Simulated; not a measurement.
Geometry relaxation of CaMn$_{2}$Ge$_{2}$ (part 1 of 2)

CaMn$_{2}$Ge$_{2}$ (I4/mmm, 5 atoms in the cell), computed with DFT PBEsol, scalar-relativistic, plane waves, PAW, spin-polarised.

The structure derives from an entry of the Crystallography Open Database. Figures and captions count atoms from 1; the log counts them from 0 in places.

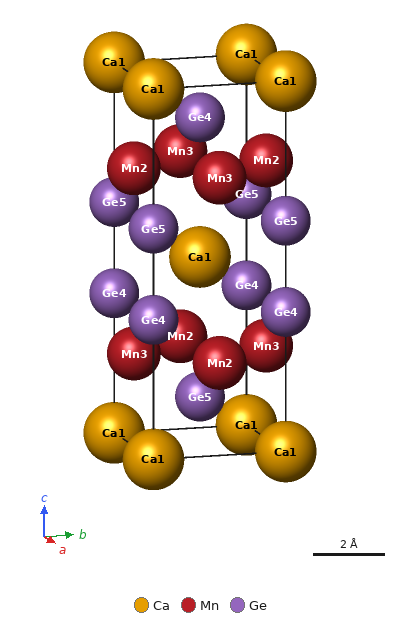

Fig. 1: The starting structure (spheres-only view of the cell 2 times as large as that of the calculation, set on its symmetry axes, seen slightly off an axis; atoms are numbered from 1 in the order of the input). An atom can appear more than once, as a periodic image.

Input:
```yaml
crystal:
  lattice:
    - [-1.9661165802, 1.9661165802, 5.3902868016]
    - [1.9661165802, -1.9661165802, 5.3902868016]
    - [1.9661165802, 1.9661165802, -5.3902868016]
  atoms:
    - { symbol: Ca, position: [0.0, 0.0, 0.0] }
    - { symbol: Mn, position: [0.75, 0.25, 0.5], spin: 2.3 }
    - { symbol: Mn, position: [0.25, 0.75, 0.5], spin: 2.3 }
    - { symbol: Ge, position: [0.3768579314, 0.3768579314, 0.0] }
    - { symbol: Ge, position: [0.6231420686, 0.6231420686, 0.0] }
basis:
  ecutwfc: 420
kpoints:
  mp_grid: { grid: [12, 12, 12] }
hamiltonian:
  xc: pbesol
scf:
  occupations: { method: gaussian, width: 0.1 }
output:
  forces: true
  stress: true
  eigenvalues: true
  populations: true
  write_density: true
  write_potential: true
  elf: true
  volumetric_format: npy
magnetization:
  spin_polarized: true
relax:
  adjacent_minimum: "off"
  f_tol: 0.005
  max_steps: 80
  cell: { stress_tol: 0.05 }
```

Launch command:
```bash
dft run input.yaml --threads 1 --pin off --max-ram 2560MiB --backend cpu --events-out ev --progress --plain --runs-dir out
```

Log:
```
Engine: dft, aarch64-unknown-linux-gnu
Pseudopotentials: kind: paw
Pseudopotential: Ca, paw, valence charge 10, recommended cutoff 420 eV (normal), Ca.paw
Pseudopotential: Mn, paw, valence charge 15, recommended cutoff 420 eV (normal), Mn.paw
Pseudopotential: Ge, paw, valence charge 14, recommended cutoff 420 eV (normal), Ge.paw
Functional definition: PBEsol
  exchange = pbesol_x
  correlation = pbesol_c
Crystal: 5 atoms, lattice volume = 83.347 Å³
Basis set: ecut = 420 eV, 1631 PW (Γ), exchange–correlation on 90×90×90 points (8 copies of the dense FFT grid, shifted against one another)
Bands: 44, of which v1, the nominal top of the filled ones, is band 34 counted from 1 (33 counted from 0)
Symmetry: 16 space group operations
Space group: I4/mmm (ITA 139), of the structure as read, at distance tolerance 4.4e-5 Å
Magnetic group: BNS 139.531 (UNI 1191), of the structure as read, at distance tolerance 4.4e-5 Å
k-points: 163 of 1728
Non-local potential: Ca, projectors of the file, l = 0: 3, l = 1: 2, l = 2: 2
Non-local potential: Mn, projectors of the file, l = 0: 3, l = 1: 2, l = 2: 3, l = 3: 1
Non-local potential: Ge, projectors of the file, l = 0: 2, l = 1: 2, l = 2: 3, l = 3: 1
PAW form: soft (Blöchl's): semilocal exchange-correlation on the pseudo side does not see the compensation charge
PAW frozen core: Ca, regenerated for the run's functional, and the local potential with it (the file was generated under x = pbe(κ = 0.804, μ = 0.2195149727645171), c = pbe(β = 0.06672455060314922))
PAW frozen core: Mn, regenerated for the run's functional, and the local potential with it (the file was generated under x = pbe(κ = 0.804, μ = 0.2195149727645171), c = pbe(β = 0.06672455060314922))
PAW frozen core: Ge, regenerated for the run's functional, and the local potential with it (the file was generated under x = pbe(κ = 0.804, μ = 0.2195149727645171), c = pbe(β = 0.06672455060314922))
PAW one-centre angular grid: Ca, 110 points (default); XC on 64 Gauss nodes
PAW one-centre angular grid: Mn, 590 points (default); XC on 64 Gauss nodes
PAW one-centre angular grid: Ge, 590 points (default); XC on 64 Gauss nodes
Initial density: superposition of atomic densities (chi_scale 0.1, normalization cell, long waves kept (reshape's long-wave potential 0.00 eV rms))
Starting moments: Σ|m| = 4.6 μB on 2 of 5 sites
Initial wavefunctions: pseudopotential atomic-orbital guess
Functional: x = pbesol(κ = 0.804, μ = 0.12345679012345678), c = pbesol(β = 0.046)
SCF iter   1: F=—  HF=-18039.463134 eV  |F-HF|=—  |Δ(HF+E_count)|=         —  Δρ=3.06e-2 (↑2.82e-2 ↓3.06e-2)  dr2=3.03e0  dr2_m=1.26e-1  M=4.211 μB ∫|m|=4.711 μB  β_m=0.30  ethr=3.10e-3  ⟨swp⟩=7.6  Hψ=59002  notcnv=0  defer=2
Mixer restart at iter 1: flushing history
preconditioner: auto → Kerker (q_TF=auto, 2.637 Å⁻¹)  [metal: Δε(μ)=0.008 eV  Ē_g=15.605 eV  σ=0.100 eV  W_gap=0.04  n_scr=32 (ndim 8)  ℏωp=28.8 eV  f_vac=0.000  D(μ)=2.90/eV (n_scr^D=24)]
spin=Collinear: Kerker preconditioning applied to the charge; magnetization (m = ρ↑ − ρ↓) channel mixes plain (no charge-response kernel on spin).
SCF iter   2: F=—  HF=-18038.934065 eV  |F-HF|=—  |Δ(HF+E_count)|=   5.29e-1  Δρ=2.01e-2 (↑2.01e-2 ↓1.92e-2)  dr2=1.58e0  dr2_m=8.12e-2  M=4.202 μB ∫|m|=4.777 μB  β_m=0.46  ethr=3.10e-3  ⟨swp⟩=2.1  Hψ=18924  notcnv=0  defer=1209
SCF iter   3: F=—  HF=-18039.650768 eV  |F-HF|=—  |Δ(HF+E_count)|=   7.17e-1  Δρ=1.28e-2 (↑1.28e-2 ↓1.14e-2)  dr2=9.79e-1  dr2_m=1.76e-2  M=4.152 μB ∫|m|=4.796 μB  β_m=0.73  ethr=2.33e-3  ⟨swp⟩=2.6  Hψ=21405  notcnv=0  defer=1209
SCF iter   4: F=—  HF=-18040.021416 eV  |F-HF|=—  |Δ(HF+E_count)|=   3.71e-1  Δρ=1.02e-2 (↑1.02e-2 ↓7.04e-3)  dr2=5.01e-1  dr2_m=3.95e-3  M=4.095 μB ∫|m|=4.805 μB  β_m=0.74  ethr=1.44e-3  ⟨swp⟩=2.3  Hψ=19918  notcnv=0  defer=1240
SCF iter   5: F=—  HF=-18039.977149 eV  |F-HF|=—  |Δ(HF+E_count)|=   4.43e-2  Δρ=6.64e-3 (↑6.64e-3 ↓5.52e-3)  dr2=9.93e-2  dr2_m=2.98e-4  M=4.056 μB ∫|m|=4.774 μB  β_m=0.64  ethr=7.37e-4  ⟨swp⟩=4.0  Hψ=28324  notcnv=0  defer=1211
SCF iter   6: F=—  HF=-18039.981086 eV  |F-HF|=—  |Δ(HF+E_count)|=         —  Δρ=3.91e-3 (↑2.96e-3 ↓3.91e-3)  dr2=3.35e-2  dr2_m=2.73e-4  M=4.086 μB ∫|m|=4.810 μB  β_m=0.64  ethr=1.46e-4  ⟨swp⟩=2.1  Hψ=27023  notcnv=0  defer=1195
Mixer restart at iter 6: flushing history
SCF iter   7: F=—  HF=-18039.991443 eV  |F-HF|=—  |Δ(HF+E_count)|=   1.04e-2  Δρ=3.16e-3 (↑3.16e-3 ↓1.28e-3)  dr2=3.22e-3  dr2_m=3.16e-3  M=4.129 μB ∫|m|=4.859 μB  β_m=0.59  ethr=4.93e-5  ⟨swp⟩=2.0  Hψ=26825  notcnv=0  defer=1202
SCF iter   8: F=—  HF=-18039.988390 eV  |F-HF|=—  |Δ(HF+E_count)|=   3.05e-3  Δρ=1.27e-3 (↑7.16e-4 ↓1.27e-3)  dr2=1.31e-3  dr2_m=5.95e-4  M=4.127 μB ∫|m|=4.856 μB  β_m=0.79  ethr=4.73e-6  ⟨swp⟩=2.0  Hψ=26566  notcnv=0  defer=1200
SCF iter   9: F=—  HF=-18039.988623 eV  |F-HF|=—  |Δ(HF+E_count)|=   2.33e-4  Δρ=8.23e-4 (↑8.23e-4 ↓2.03e-4)  dr2=4.74e-4  dr2_m=1.48e-4  M=4.135 μB ∫|m|=4.868 μB  β_m=0.89  ethr=1.92e-6  ⟨swp⟩=2.0  Hψ=17805  notcnv=0  defer=1200
SCF iter  10: F=—  HF=-18039.988467 eV  |F-HF|=—  |Δ(HF+E_count)|=   1.56e-4  Δρ=3.48e-4 (↑3.48e-4 ↓8.02e-5)  dr2=1.29e-4  dr2_m=2.07e-5  M=4.136 μB ∫|m|=4.869 μB  β_m=0.78  ethr=6.96e-7  ⟨swp⟩=2.0  Hψ=16758  notcnv=0  defer=1200
SCF iter  11: F=—  HF=-18039.988427 eV  |F-HF|=—  |Δ(HF+E_count)|=   3.97e-5  Δρ=1.07e-4 (↑1.07e-4 ↓3.99e-5)  dr2=2.27e-5  dr2_m=1.20e-6  M=4.136 μB ∫|m|=4.870 μB  β_m=0.67  ethr=1.89e-7  ⟨swp⟩=2.0  Hψ=20090  notcnv=0  defer=1200
SCF iter  12: F=—  HF=-18039.988420 eV  |F-HF|=—  |Δ(HF+E_count)|=   7.27e-6  Δρ=8.71e-6 (↑8.71e-6 ↓7.15e-6)  dr2=3.41e-7  dr2_m=3.26e-9  M=4.136 μB ∫|m|=4.870 μB  β_m=0.84  ethr=3.33e-8  ⟨swp⟩=2.5  Hψ=22975  notcnv=0  defer=1200
SCF iter  13: F=—  HF=-18039.988419 eV  |F-HF|=—  |Δ(HF+E_count)|=   4.64e-8  Δρ=2.28e-6 (↑2.28e-6 ↓1.93e-6)  dr2=1.86e-8  dr2_m=3.21e-10  M=4.136 μB ∫|m|=4.870 μB  β_m=0.92  ethr=5.01e-10  ⟨swp⟩=2.6  Hψ=21358  notcnv=0  defer=1200
SCF iter  14: F=-18039.988419 eV  HF=-18039.988419 eV  |F-HF|=3.03e-8  |Δ(HF+E_count)|=   1.10e-9  Δρ=2.94e-6 (↑2.50e-6 ↓2.94e-6)  dr2=3.38e-8  dr2_m=9.29e-11  M=4.137 μB ∫|m|=4.870 μB  ethr=2.73e-11  ⟨swp⟩=11.1  Hψ=91703  notcnv=0
SCF 1 converged in 14 iterations: F = -18039.988419 eV  dr2 = 3.38e-8
  greatest PAW one-centre occupation: 1.001 electrons in one spin orbital (limit 2), on the Mn atom at site 2 (counted from 0), in its partial waves of l = 1
relax step   1: F+E_penalty+E_count = -18039.98841943 eV  Δ(F+E_penalty+E_count) = +0.000e0 eV  max|allowed force component| = 1.934e-2 eV/Å  Δτ_max = 0.0000 Å  P = +0.139 GPa  Ω = 83.347 Å³  (14 SCF iters, dr2 threshold 1.00e-7 eV, accepted)
Crystal: 5 atoms, lattice volume = 83.502 Å³
Initial density: handed on by an earlier stage of this run
Starting moments: Σ|m| = 4.6 μB on 2 of 5 sites; this step starts from the density that it was given
Initial wavefunctions: those handed on with the density
iter 1 solved again at ethr=4.71e-8 eV; its pass at ethr=3.10e-3 eV (dr2=3.20e-5 eV) is discarded
SCF iter   1: F=—  HF=-18039.988517 eV  |F-HF|=—  |Δ(HF+E_count)|=         —  Δρ=2.15e-4 (↑2.15e-4 ↓1.22e-4)  dr2=3.20e-5  dr2_m=1.51e-5  M=4.140 μB ∫|m|=4.876 μB  β_m=0.65  ethr=4.71e-8  ⟨swp⟩=2.0  Hψ=59610  notcnv=0
preconditioner: auto → Kerker (q_TF=auto, 2.360 Å⁻¹)  [metal: Δε(μ)=0.002 eV  Ē_g=16.654 eV  σ=0.100 eV  W_gap=0.01  n_scr=16 (ndim 8)  ℏωp=28.7 eV  f_vac=0.000  D(μ)=2.78/eV (n_scr^D=24)]
spin=Collinear: Kerker preconditioning applied to the charge; magnetization (m = ρ↑ − ρ↓) channel mixes plain (no charge-response kernel on spin).
SCF iter   2: F=—  HF=-18039.988525 eV  |F-HF|=—  |Δ(HF+E_count)|=   7.81e-6  Δρ=6.46e-5 (↑4.51e-5 ↓6.46e-5)  dr2=5.98e-6  dr2_m=5.19e-7  M=4.139 μB ∫|m|=4.875 μB  β_m=0.51  ethr=4.71e-8  ⟨swp⟩=2.5  Hψ=21985  notcnv=0
SCF iter   3: F=—  HF=-18039.988529 eV  |F-HF|=—  |Δ(HF+E_count)|=   3.84e-6  Δρ=4.18e-5 (↑4.18e-5 ↓3.90e-5)  dr2=1.75e-6  dr2_m=8.99e-7  M=4.140 μB ∫|m|=4.875 μB  β_m=0.66  ethr=8.79e-9  ⟨swp⟩=2.0  Hψ=24800  notcnv=0
SCF iter   4: F=—  HF=-18039.988531 eV  |F-HF|=—  |Δ(HF+E_count)|=   2.52e-6  Δρ=1.43e-5 (↑6.25e-6 ↓1.43e-5)  dr2=6.91e-7  dr2_m=2.46e-8  M=4.140 μB ∫|m|=4.876 μB  β_m=0.83  ethr=2.57e-9  ⟨swp⟩=2.1  Hψ=19104  notcnv=0
SCF iter   5: F=—  HF=-18039.988532 eV  |F-HF|=—  |Δ(HF+E_count)|=   2.14e-7  Δρ=7.34e-6 (↑7.34e-6 ↓4.13e-6)  dr2=1.28e-7  dr2_m=9.18e-9  M=4.141 μB ∫|m|=4.876 μB  β_m=0.91  ethr=1.02e-9  ⟨swp⟩=2.0  Hψ=18412  notcnv=0
SCF iter   6: F=—  HF=-18039.988532 eV  |F-HF|=—  |Δ(HF+E_count)|=   2.56e-8  Δρ=3.13e-6 (↑3.02e-6 ↓3.13e-6)  dr2=2.10e-8  dr2_m=7.50e-11  M=4.141 μB ∫|m|=4.876 μB  β_m=0.77  ethr=1.89e-10  ⟨swp⟩=2.0  Hψ=22494  notcnv=0
SCF iter   7: F=-18039.988532 eV  HF=-18039.988532 eV  |F-HF|=9.88e-8  |Δ(HF+E_count)|=   1.30e-8  Δρ=6.09e-6 (↑4.18e-6 ↓6.09e-6)  dr2=1.08e-7  dr2_m=9.99e-10  M=4.140 μB ∫|m|=4.876 μB  ethr=3.09e-11  ⟨swp⟩=4.3  Hψ=71789  notcnv=0
SCF 2 converged in 7 iterations: F = -18039.988532 eV  dr2 = 1.08e-7
relax step   2: F+E_penalty+E_count = -18039.98853159 eV  Δ(F+E_penalty+E_count) = -1.122e-4 eV  max|allowed force component| = 3.478e-3 eV/Å  Δτ_max = 0.0020 Å  P = -0.002 GPa  Ω = 83.502 Å³  energy of the carried Pulay correction = -2.677e-5 eV  (7 SCF iters, dr2 threshold 1.30e-7 eV, accepted)
Initial wavefunctions: pseudopotential atomic-orbital guess (no wavefunctions were taken with the density)
iter 1 solved again at ethr=9.40e-7 eV; its pass at ethr=3.10e-3 eV (dr2=6.39e-4 eV) is discarded
SCF iter   1: F=—  HF=-18039.988597 eV  |F-HF|=—  |Δ(HF+E_count)|=         —  Δρ=1.02e-4 (↑1.02e-4 ↓1.02e-4)  dr2=7.16e-7  dr2_m=2.84e-10  M=4.141 μB ∫|m|=4.876 μB  β_m=0.65  ethr=9.40e-7  ⟨swp⟩=2.5  Hψ=86819  notcnv=0
eigensolver tolerance schedule: the retry pair's looser diagonalisation over-reported the residual by 891.04 of it (diagonalisation noise at 0.37 of the residual, at the tolerance the schedule requests for it); recorded, not acted on — ethr = c·dr2/N_el stays at c = 1.0e-1
preconditioner: auto → Kerker (q_TF=auto, 2.361 Å⁻¹)  [metal: Δε(μ)=0.001 eV  Ē_g=16.653 eV  σ=0.100 eV  W_gap=0.00  n_scr=16 (ndim 8)  ℏωp=28.7 eV  f_vac=0.000  D(μ)=2.77/eV (n_scr^D=24)]
spin=Collinear: Kerker preconditioning applied to the charge; magnetization (m = ρ↑ − ρ↓) channel mixes plain (no charge-response kernel on spin).
SCF iter   2: F=—  HF=-18039.988553 eV  |F-HF|=—  |Δ(HF+E_count)|=   4.36e-5  Δρ=3.65e-5 (↑3.65e-5 ↓3.65e-5)  dr2=9.22e-8  dr2_m=5.26e-10  M=4.141 μB ∫|m|=4.876 μB  β_m=0.65  ethr=1.05e-9  ⟨swp⟩=2.0  Hψ=25164  notcnv=0
SCF iter   3: F=—  HF=-18039.988558 eV  |F-HF|=—  |Δ(HF+E_count)|=   4.43e-6  Δρ=8.63e-7 (↑6.51e-7 ↓8.63e-7)  dr2=1.56e-9  dr2_m=2.30e-11  M=4.140 μB ∫|m|=4.876 μB  β_m=0.58  ethr=1.36e-10  ⟨swp⟩=1.1  Hψ=14384  notcnv=0
SCF iter   4: F=—  HF=-18039.988558 eV  |F-HF|=—  |Δ(HF+E_count)|=   4.02e-7  Δρ=5.70e-7 (↑4.12e-7 ↓5.70e-7)  dr2=3.68e-10  dr2_m=1.43e-10  M=4.140 μB ∫|m|=4.876 μB  β_m=0.79  ethr=2.30e-12  ⟨swp⟩=2.0  Hψ=22676  notcnv=0
SCF iter   5: F=—  HF=-18039.988558 eV  |F-HF|=—  |Δ(HF+E_count)|=  4.26e-10  Δρ=2.14e-7 (↑1.19e-7 ↓2.14e-7)  dr2=1.61e-10  dr2_m=1.28e-11  M=4.140 μB ∫|m|=4.876 μB  β_m=0.89  ethr=1.00e-12  ⟨swp⟩=2.0  Hψ=17681  notcnv=0
SCF iter   6: F=—  HF=-18039.988558 eV  |F-HF|=—  |Δ(HF+E_count)|=  1.82e-11  Δρ=1.10e-7 (↑1.10e-7 ↓7.00e-8)  dr2=2.36e-11  dr2_m=4.95e-13  M=4.140 μB ∫|m|=4.876 μB  β_m=0.85  ethr=1.00e-12  ⟨swp⟩=2.0  Hψ=17499  notcnv=0
SCF iter   7: F=-18039.988558 eV  HF=-18039.988558 eV  |F-HF|=2.91e-11  |Δ(HF+E_count)|=  2.18e-11  Δρ=1.12e-7 (↑4.22e-8 ↓1.12e-7)  dr2=2.66e-11  dr2_m=1.56e-12  M=4.140 μB ∫|m|=4.876 μB  ethr=1.00e-12  ⟨swp⟩=4.0  Hψ=56840  notcnv=0
SCF 3 converged in 7 iterations: F = -18039.988558 eV  dr2 = 2.66e-11
relax step   3: F+E_penalty+E_count = -18039.98855806 eV  Δ(F+E_penalty+E_count) = -2.647e-5 eV  max|allowed force component| = 3.445e-3 eV/Å  Δτ_max = 0.0000 Å  P = -0.003 GPa  Ω = 83.502 Å³  stress off target by 8.79e-3 GPa  SCF on the basis re-selected at this cell (its energy is not comparable with the rows above)  (7 SCF iters)
```

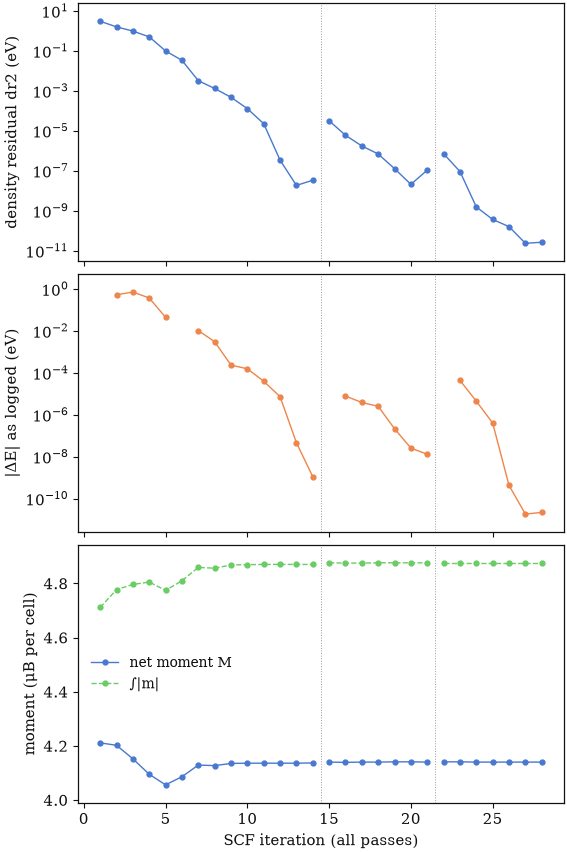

Fig. 2: Convergence of the self-consistent field: density residual dr2, size of the energy change and magnetic moment against the SCF iteration. The dotted lines part the SCF passes of the relaxation: geometry steps, rejected trials and re-solves on a re-selected basis. The passes take 14, 7 and 7 iterations. The net moment goes from 4.2 to 4.1 μB per cell.

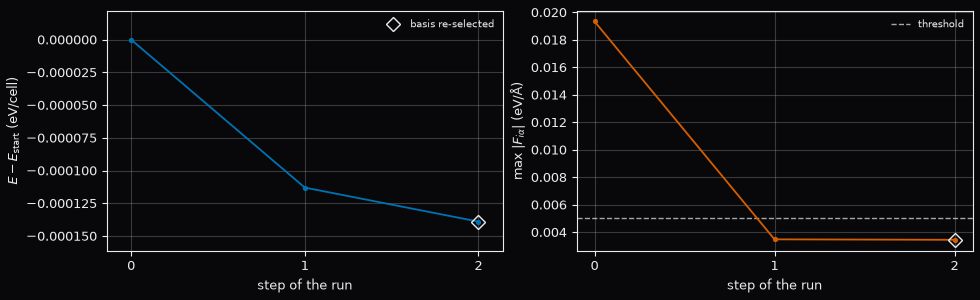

Fig. 3: Progress of the relaxation, step by step (the first geometry is step 0 here and step 1 in the log). After 1 geometry step the energy has fallen by 0.1 meV per cell of the calculation. Largest force component: 0.019 eV/Å at the start, 0.0034 eV/Å at the end. Pressure: 0.14 GPa at the start and 0.00 GPa at the end. No atom moves by more than 0.005 Å relative to the cell. Cell: a = b 3.932 → 3.933 Å (0.0 %), c 10.781 → 10.795 Å (+0.1 %). Volume +0.2 %. Among the contacts that change: Ge4–Ge5 2.655 → 2.663 Å. The space group stays I4/mmm (No. 139). A last SCF at the same geometry on a re-selected plane-wave basis shifts the energy by next to nothing (0.0 meV per cell of the calculation). (Atoms are counted from 1 in the order of the input.)

Cost: the PBEsol cell relaxation behind this (5 atoms in its input) took 4.3 min of wall time on one thread of Arm Neoverse V2, with a peak memory of 1.1 GiB. The host was shared, and the program was a development build.
